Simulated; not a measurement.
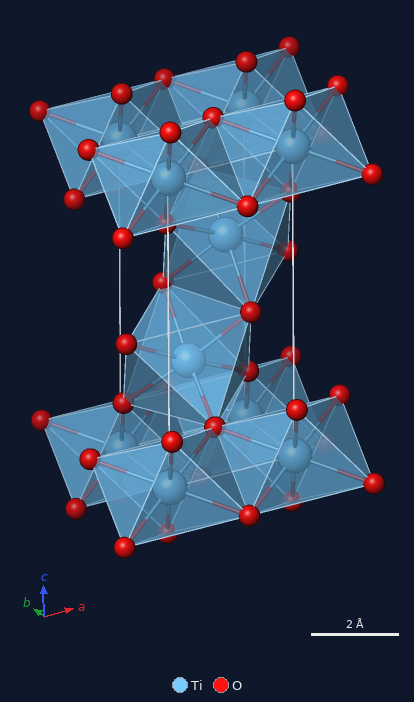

**Figure 1.** The starting structure (polyhedral view of the cell of the calculation, seen slightly off an axis; polyhedra are completed across the faces of the cell).

**TiO$_{2}$: geometry relaxation (part 1 of 3)**

- system: TiO$_{2}$ (P-1, 9 atoms in the cell)
- method: DFT PBE+U, scalar-relativistic, plane waves, PAW, Ueff = 4 eV on Ti d, no spin polarisation

The structure derives from a Materials Project entry. It belongs to a series of runs on one base structure; here: uniaxial strain along c, a, b and atoms relaxed: -1.0 %.

**Output**
```
Ti: projections on atomic orbitals take those of the free atom [Ne] 3s2 3p6 3d2 4s2, of charge +0.00 (hamiltonian.pseudopotentials.projection_atoms); the dataset's partial waves leave at most 4.1e-7 of an orbital's norm unspanned inside its sphere
O: projections on atomic orbitals take those of the free atom [He] 2s2 2p4, of charge +0.00 (hamiltonian.pseudopotentials.projection_atoms); the dataset's partial waves leave at most 1.9e-8 of an orbital's norm unspanned inside its sphere
Engine: dft, aarch64-unknown-linux-gnu
Pseudopotentials: kind: paw
Pseudopotential: Ti, paw, valence charge 12, recommended cutoff 420 eV (normal), Ti.paw
Pseudopotential: O, paw, valence charge 6, recommended cutoff 420 eV (normal), O.paw
Functional definition: PBE
  parameter kappa = 0.804
  parameter beta = 0.06672455060314922
  exchange = pbe_x(kappa = kappa, mu = beta*pi^2/3)
  correlation = pbe_c(beta = beta)
Crystal: 9 atoms, lattice volume = 102.356 Å³
Basis set: ecut = 420 eV, 1983 PW (Γ), exchange–correlation on 48×64×100 points (8 copies of the dense FFT grid, shifted against one another)
Bands: 45, of which v1, the nominal top of the filled ones, is band 36 counted from 1 (35 counted from 0)
Symmetry: 1 space group operations
Space group: P1 (ITA 1), of the structure as read, at distance tolerance 4.7e-5 Å
k-points: 196 of 384 (time reversal used)
Non-local potential: Ti, projectors of the file, l = 0: 3, l = 1: 2, l = 2: 3, l = 3: 1
Non-local potential: O, projectors of the file, l = 0: 2, l = 1: 2, l = 2: 1
PAW form: soft (Blöchl's): semilocal exchange-correlation on the pseudo side does not see the compensation charge
PAW one-centre angular grid: Ti, 590 points (default); XC on 64 Gauss nodes
PAW one-centre angular grid: O, 110 points (default); XC on 64 Gauss nodes
Initial density: superposition of atomic densities (chi_scale 0.1, normalization cell, long waves of neutral atoms under a Hubbard term (reshape's long-wave potential 0.06 eV rms, cloud 2.26 Å wide))
Initial wavefunctions: pseudopotential atomic-orbital guess
Functional: x = pbe(κ = 0.804, μ = 0.2195149727645171), c = pbe(β = 0.06672455060314922)
SCF iter   1: F=—  HF=-10906.933613 eV  |F-HF|=—  |Δ(HF+E_count)|=         —  Δρ=8.70e-2  dr2=8.41e0  ethr=3.10e-3  ⟨swp⟩=5.2  Hψ=33630  notcnv=0
preconditioner: auto → Resta (q_TF=auto, 2.573 Å⁻¹)  ε∞=7.1  [insulator: Δε(μ)=3.414 eV  Ē_g=10.260 eV  σ=0.020 eV  W_gap=1.00  n_scr=30 (ndim 8)  ℏωp=25.4 eV  f_vac=0.018  D(μ)=0.00/eV (n_scr^D=0)  ε∞_Penn≈7.1]
SCF iter   2: F=—  HF=-10905.983214 eV  |F-HF|=—  |Δ(HF+E_count)|=   9.50e-1  Δρ=5.22e-2  dr2=2.09e0  ethr=3.10e-3  ⟨swp⟩=3.0  Hψ=17322  notcnv=0  defer=376
SCF iter   3: F=—  HF=-10905.851070 eV  |F-HF|=—  |Δ(HF+E_count)|=   1.32e-1  Δρ=2.45e-2  dr2=6.16e-1  ethr=2.90e-3  ⟨swp⟩=2.3  Hψ=13431  notcnv=0  defer=376
SCF iter   4: F=—  HF=-10905.885438 eV  |F-HF|=—  |Δ(HF+E_count)|=   3.44e-2  Δρ=8.75e-3  dr2=1.08e-1  ethr=8.55e-4  ⟨swp⟩=2.6  Hψ=13850  notcnv=0  defer=386
SCF iter   5: F=—  HF=-10905.887060 eV  |F-HF|=—  |Δ(HF+E_count)|=   1.62e-3  Δρ=3.34e-3  dr2=1.71e-2  ethr=1.49e-4  ⟨swp⟩=2.8  Hψ=14805  notcnv=0  defer=377
SCF iter   6: F=—  HF=-10905.888776 eV  |F-HF|=—  |Δ(HF+E_count)|=   1.72e-3  Δρ=1.34e-3  dr2=2.73e-3  ethr=2.38e-5  ⟨swp⟩=2.5  Hψ=13977  notcnv=0  defer=370
SCF iter   7: F=—  HF=-10905.890435 eV  |F-HF|=—  |Δ(HF+E_count)|=   1.66e-3  Δρ=4.92e-4  dr2=2.90e-4  ethr=3.80e-6  ⟨swp⟩=2.0  Hψ=12680  notcnv=0  defer=362
SCF iter   8: F=—  HF=-10905.890605 eV  |F-HF|=—  |Δ(HF+E_count)|=   1.70e-4  Δρ=3.02e-4  dr2=9.35e-5  ethr=4.03e-7  ⟨swp⟩=2.0  Hψ=15302  notcnv=0  defer=362
SCF iter   9: F=—  HF=-10905.890605 eV  |F-HF|=—  |Δ(HF+E_count)|=   1.94e-7  Δρ=1.15e-4  dr2=1.64e-5  ethr=1.30e-7  ⟨swp⟩=2.0  Hψ=13154  notcnv=0  defer=362
SCF iter  10: F=—  HF=-10905.890609 eV  |F-HF|=—  |Δ(HF+E_count)|=   3.46e-6  Δρ=7.07e-5  dr2=5.10e-6  ethr=2.28e-8  ⟨swp⟩=2.0  Hψ=12358  notcnv=0  defer=362
SCF iter  11: F=—  HF=-10905.890609 eV  |F-HF|=—  |Δ(HF+E_count)|=   2.26e-7  Δρ=2.18e-5  dr2=5.51e-7  ethr=7.08e-9  ⟨swp⟩=2.0  Hψ=12657  notcnv=0  defer=362
SCF iter  12: F=-10905.890609 eV  HF=-10905.890609 eV  |F-HF|=1.48e-9  |Δ(HF+E_count)|=   1.29e-7  Δρ=8.68e-6  dr2=9.27e-8  ethr=1.39e-10  ⟨swp⟩=13.7  Hψ=64043  notcnv=0
SCF 1 converged in 12 iterations: F = -10905.890609 eV  dr2 = 9.27e-8
  greatest PAW one-centre occupation: 0.999 electrons in one spin orbital (limit 2), on the Ti atom at site 2 (counted from 0), in its partial waves of l = 0
relax step   1: F+E_penalty+E_count = -10905.89060870 eV  Δ(F+E_penalty+E_count) = +0.000e0 eV  max|allowed force component| = 1.476e-1 eV/Å  Δτ_max = 0.0000 Å  P = +1.039 GPa  Ω = 102.356 Å³  fix = [c, alpha, beta, gamma]  reactions: c +2.498 GPa; alpha -0.079, beta -0.181, gamma +0.041 GPa/rad  (12 SCF iters, dr2 threshold 1.00e-7 eV, accepted)
Crystal: 9 atoms, lattice volume = 102.639 Å³
Basis set: ecut = 420 eV, 1995 PW (Γ), exchange–correlation on 48×64×100 points (8 copies of the dense FFT grid, shifted against one another)
Initial density: handed on by an earlier stage of this run
Initial wavefunctions: those handed on with the density
iter 1 solved again at ethr=8.01e-7 eV; its pass at ethr=3.10e-3 eV (dr2=5.77e-4 eV) is discarded
SCF iter   1: F=—  HF=-10905.890934 eV  |F-HF|=—  |Δ(HF+E_count)|=         —  Δρ=9.82e-4  dr2=5.48e-4  ethr=8.01e-7  ⟨swp⟩=2.4  Hψ=44595  notcnv=0
preconditioner: auto → Resta (q_TF=auto, 2.572 Å⁻¹)  ε∞=7.9  [insulator: Δε(μ)=2.712 eV  Ē_g=9.633 eV  σ=0.020 eV  W_gap=1.00  n_scr=30 (ndim 8)  ℏωp=25.4 eV  f_vac=0.085  D(μ)=0.00/eV (n_scr^D=0)  ε∞_Penn≈7.9]
SCF iter   2: F=—  HF=-10905.890921 eV  |F-HF|=—  |Δ(HF+E_count)|=   1.37e-5  Δρ=5.23e-4  dr2=1.42e-4  ethr=7.62e-7  ⟨swp⟩=2.0  Hψ=12780  notcnv=0
SCF iter   3: F=—  HF=-10905.890933 eV  |F-HF|=—  |Δ(HF+E_count)|=   1.20e-5  Δρ=2.75e-4  dr2=4.75e-5  ethr=1.97e-7  ⟨swp⟩=2.0  Hψ=11882  notcnv=0
SCF iter   4: F=—  HF=-10905.890942 eV  |F-HF|=—  |Δ(HF+E_count)|=   9.53e-6  Δρ=6.50e-5  dr2=5.03e-6  ethr=6.60e-8  ⟨swp⟩=2.0  Hψ=12574  notcnv=0
SCF iter   5: F=—  HF=-10905.890943 eV  |F-HF|=—  |Δ(HF+E_count)|=   1.14e-6  Δρ=3.76e-5  dr2=1.78e-6  ethr=6.99e-9  ⟨swp⟩=2.0  Hψ=12983  notcnv=0
SCF iter   6: F=-10905.890944 eV  HF=-10905.890944 eV  |F-HF|=1.62e-8  |Δ(HF+E_count)|=   3.29e-7  Δρ=1.45e-5  dr2=2.97e-7  ethr=1.25e-9  ⟨swp⟩=10.7  Hψ=63888  notcnv=0
SCF 2 converged in 6 iterations: F = -10905.890944 eV  dr2 = 2.97e-7
  Residual-converged pass: ⟨swp⟩=1.0  Hψ=9608  notcnv=0  max |occ|·‖R‖ = 7.1e-9 eV (tolerance 1.0e-8 eV)  dr2=2.97e-7  dr2_onsite=1.58e-8  max |Δocc| = 0.0e0
relax step   2: F+E_penalty+E_count = -10905.89094363 eV  Δ(F+E_penalty+E_count) = -3.349e-4 eV  max|allowed force component| = 3.146e-2 eV/Å  Δτ_max = 0.0062 Å  P = +0.727 GPa  Ω = 102.639 Å³  energy of the carried Pulay correction = -1.205e-3 eV  fix = [c, alpha, beta, gamma]  reactions: c +1.915 GPa; alpha -0.110, beta -0.250, gamma +0.057 GPa/rad  (6 SCF iters, dr2 threshold 9.00e-7 eV, accepted)
Crystal: 9 atoms, lattice volume = 102.701 Å³
Basis set: ecut = 420 eV, 1997 PW (Γ), exchange–correlation on 48×64×100 points (8 copies of the dense FFT grid, shifted against one another)
iter 1 solved again at ethr=1.13e-7 eV; its pass at ethr=3.10e-3 eV (dr2=8.12e-5 eV) is discarded
SCF iter   1: F=—  HF=-10905.890989 eV  |F-HF|=—  |Δ(HF+E_count)|=         —  Δρ=3.27e-4  dr2=8.15e-5  ethr=1.13e-7  ⟨swp⟩=2.2  Hψ=39646  notcnv=0
preconditioner: auto → Resta (q_TF=auto, 2.571 Å⁻¹)  ε∞=7.9  [insulator: Δε(μ)=2.714 eV  Ē_g=9.630 eV  σ=0.020 eV  W_gap=1.00  n_scr=30 (ndim 8)  ℏωp=25.4 eV  f_vac=0.085  D(μ)=0.00/eV (n_scr^D=0)  ε∞_Penn≈7.9]
SCF iter   2: F=—  HF=-10905.890987 eV  |F-HF|=—  |Δ(HF+E_count)|=   2.67e-6  Δρ=1.86e-4  dr2=3.10e-5  ethr=1.13e-7  ⟨swp⟩=2.0  Hψ=12060  notcnv=0
SCF iter   3: F=—  HF=-10905.890980 eV  |F-HF|=—  |Δ(HF+E_count)|=   6.47e-6  Δρ=1.06e-4  dr2=1.03e-5  ethr=4.30e-8  ⟨swp⟩=2.1  Hψ=11864  notcnv=0
SCF iter   4: F=—  HF=-10905.890979 eV  |F-HF|=—  |Δ(HF+E_count)|=   6.80e-7  Δρ=1.71e-5  dr2=3.30e-7  ethr=1.44e-8  ⟨swp⟩=2.0  Hψ=12368  notcnv=0
SCF iter   5: F=—  HF=-10905.890980 eV  |F-HF|=—  |Δ(HF+E_count)|=   1.81e-7  Δρ=1.17e-5  dr2=1.52e-7  ethr=8.59e-11  ⟨swp⟩=10.1  Hψ=62277  notcnv=0
SCF iter   6: F=-10905.890980 eV  HF=-10905.890980 eV  |F-HF|=1.84e-8  |Δ(HF+E_count)|=   1.65e-8  Δρ=6.60e-6  dr2=4.71e-8  ethr=8.59e-11  ⟨swp⟩=6.7  Hψ=56328  notcnv=0
SCF 3 converged in 6 iterations: F = -10905.890980 eV  dr2 = 4.71e-8
relax step   3: F+E_penalty+E_count = -10905.89097967 eV  Δ(F+E_penalty+E_count) = -3.605e-5 eV  max|allowed force component| = 1.535e-2 eV/Å  Δτ_max = 0.0046 Å  P = +0.564 GPa  Ω = 102.701 Å³  energy of the carried Pulay correction = -1.468e-3 eV  fix = [c, alpha, beta, gamma]  reactions: c +1.744 GPa; alpha -0.104, beta -0.249, gamma +0.037 GPa/rad  (6 SCF iters, dr2 threshold 6.19e-8 eV, accepted)
iter 1 solved again at ethr=2.30e-7 eV; its pass at ethr=3.10e-3 eV (dr2=1.66e-4 eV) is discarded
SCF iter   1: F=—  HF=-10905.891138 eV  |F-HF|=—  |Δ(HF+E_count)|=         —  Δρ=5.01e-4  dr2=1.71e-4  ethr=2.30e-7  ⟨swp⟩=2.1  Hψ=39114  notcnv=0
preconditioner: auto → Resta (q_TF=auto, 2.571 Å⁻¹)  ε∞=7.9  [insulator: Δε(μ)=2.716 eV  Ē_g=9.631 eV  σ=0.020 eV  W_gap=1.00  n_scr=30 (ndim 8)  ℏωp=25.4 eV  f_vac=0.085  D(μ)=0.00/eV (n_scr^D=0)  ε∞_Penn≈7.9]
SCF iter   2: F=—  HF=-10905.891136 eV  |F-HF|=—  |Δ(HF+E_count)|=   1.85e-6  Δρ=2.96e-4  dr2=5.90e-5  ethr=2.30e-7  ⟨swp⟩=2.1  Hψ=12018  notcnv=0
SCF iter   3: F=—  HF=-10905.891141 eV  |F-HF|=—  |Δ(HF+E_count)|=   5.34e-6  Δρ=1.79e-4  dr2=2.94e-5  ethr=8.20e-8  ⟨swp⟩=2.0  Hψ=13103  notcnv=0
SCF iter   4: F=—  HF=-10905.891131 eV  |F-HF|=—  |Δ(HF+E_count)|=   9.92e-6  Δρ=2.77e-5  dr2=3.59e-7  ethr=4.09e-8  ⟨swp⟩=2.0  Hψ=12576  notcnv=0
SCF iter   5: F=—  HF=-10905.891135 eV  |F-HF|=—  |Δ(HF+E_count)|=   3.69e-6  Δρ=1.01e-5  dr2=9.31e-8  ethr=4.99e-10  ⟨swp⟩=2.0  Hψ=13518  notcnv=0
SCF iter   6: F=—  HF=-10905.891135 eV  |F-HF|=—  |Δ(HF+E_count)|=   2.15e-8  Δρ=4.72e-6  dr2=2.11e-8  ethr=1.29e-10  ⟨swp⟩=2.0  Hψ=13474  notcnv=0
SCF iter   7: F=-10905.891135 eV  HF=-10905.891135 eV  |F-HF|=1.32e-9  |Δ(HF+E_count)|=   4.54e-9  Δρ=1.71e-6  dr2=3.18e-9  ethr=2.04e-11  ⟨swp⟩=8.0  Hψ=50382  notcnv=0
SCF 4 converged in 7 iterations: F = -10905.891135 eV  dr2 = 3.18e-9
relax step   4: F+E_penalty+E_count = -10905.89113520 eV  Δ(F+E_penalty+E_count) = -1.555e-4 eV  max|allowed force component| = 8.069e-3 eV/Å  Δτ_max = 0.0066 Å  P = +0.569 GPa  Ω = 102.701 Å³  energy of the carried Pulay correction = -1.466e-3 eV  fix = [c, alpha, beta, gamma]  reactions: c +1.701 GPa; alpha -0.197, beta -0.236, gamma +0.044 GPa/rad  (7 SCF iters, dr2 threshold 1.47e-8 eV, accepted)
Crystal: 9 atoms, lattice volume = 102.703 Å³
iter 1 solved again at ethr=3.23e-8 eV; its pass at ethr=3.10e-3 eV (dr2=2.33e-5 eV) is discarded
SCF iter   1: F=—  HF=-10905.891146 eV  |F-HF|=—  |Δ(HF+E_count)|=         —  Δρ=2.17e-4  dr2=2.44e-5  ethr=3.23e-8  ⟨swp⟩=2.1  Hψ=39136  notcnv=0
preconditioner: auto → Resta (q_TF=auto, 2.571 Å⁻¹)  ε∞=7.9  [insulator: Δε(μ)=2.718 eV  Ē_g=9.630 eV  σ=0.020 eV  W_gap=1.00  n_scr=30 (ndim 8)  ℏωp=25.4 eV  f_vac=0.085  D(μ)=0.00/eV (n_scr^D=0)  ε∞_Penn≈7.9]
SCF iter   2: F=—  HF=-10905.891145 eV  |F-HF|=—  |Δ(HF+E_count)|=   1.57e-6  Δρ=1.20e-4  dr2=8.21e-6  ethr=3.23e-8  ⟨swp⟩=1.3  Hψ=9377  notcnv=0
SCF iter   3: F=—  HF=-10905.891144 eV  |F-HF|=—  |Δ(HF+E_count)|=   9.44e-7  Δρ=5.85e-5  dr2=3.19e-6  ethr=1.14e-8  ⟨swp⟩=2.0  Hψ=13389  notcnv=0
SCF iter   4: F=—  HF=-10905.891143 eV  |F-HF|=—  |Δ(HF+E_count)|=   6.40e-7  Δρ=1.29e-5  dr2=1.06e-7  ethr=4.43e-9  ⟨swp⟩=2.0  Hψ=12577  notcnv=0
SCF iter   5: F=—  HF=-10905.891143 eV  |F-HF|=—  |Δ(HF+E_count)|=   3.98e-8  Δρ=5.70e-6  dr2=3.51e-8  ethr=1.47e-10  ⟨swp⟩=2.0  Hψ=13463  notcnv=0
SCF iter   6: F=—  HF=-10905.891143 eV  |F-HF|=—  |Δ(HF+E_count)|=   2.39e-9  Δρ=2.29e-6  dr2=5.16e-9  ethr=4.87e-11  ⟨swp⟩=2.0  Hψ=12322  notcnv=0
SCF iter   7: F=-10905.891143 eV  HF=-10905.891143 eV  |F-HF|=3.29e-10  |Δ(HF+E_count)|=   1.16e-9  Δρ=8.38e-7  dr2=7.26e-10  ethr=5.65e-12  ⟨swp⟩=7.1  Hψ=45385  notcnv=0
SCF 5 converged in 7 iterations: F = -10905.891143 eV  dr2 = 7.26e-10
relax step   5: F+E_penalty+E_count = -10905.89114328 eV  Δ(F+E_penalty+E_count) = -8.080e-6 eV  max|allowed force component| = 3.736e-3 eV/Å  Δτ_max = 0.0015 Å  P = +0.559 GPa  Ω = 102.703 Å³  energy of the carried Pulay correction = -1.477e-3 eV  fix = [c, alpha, beta, gamma]  reactions: c +1.679 GPa; alpha -0.183, beta -0.233, gamma +0.042 GPa/rad  (7 SCF iters, dr2 threshold 4.07e-9 eV, accepted)
Basis set: ecut = 420 eV, 1995 PW (Γ), exchange–correlation on 48×72×100 points (8 copies of the dense FFT grid, shifted against one another)
Initial wavefunctions: pseudopotential atomic-orbital guess (no wavefunctions were taken with the density)
iter 1 solved again at ethr=2.48e-8 eV; its pass at ethr=3.10e-3 eV (dr2=1.78e-5 eV) is discarded
```

Time and hardware: the PBE+U cell relaxation behind this (9 atoms in its input) took 9.2 min (wall time) on 2 threads of Arm Neoverse V1, with a peak memory of 1.4 GiB. Launch command: `dft run input.yaml --threads 2 --pin off --max-ram 5120MiB --backend cpu --events-out ev --progress --plain --runs-dir out`. The host was shared, so the time is rough. The program was a development build.
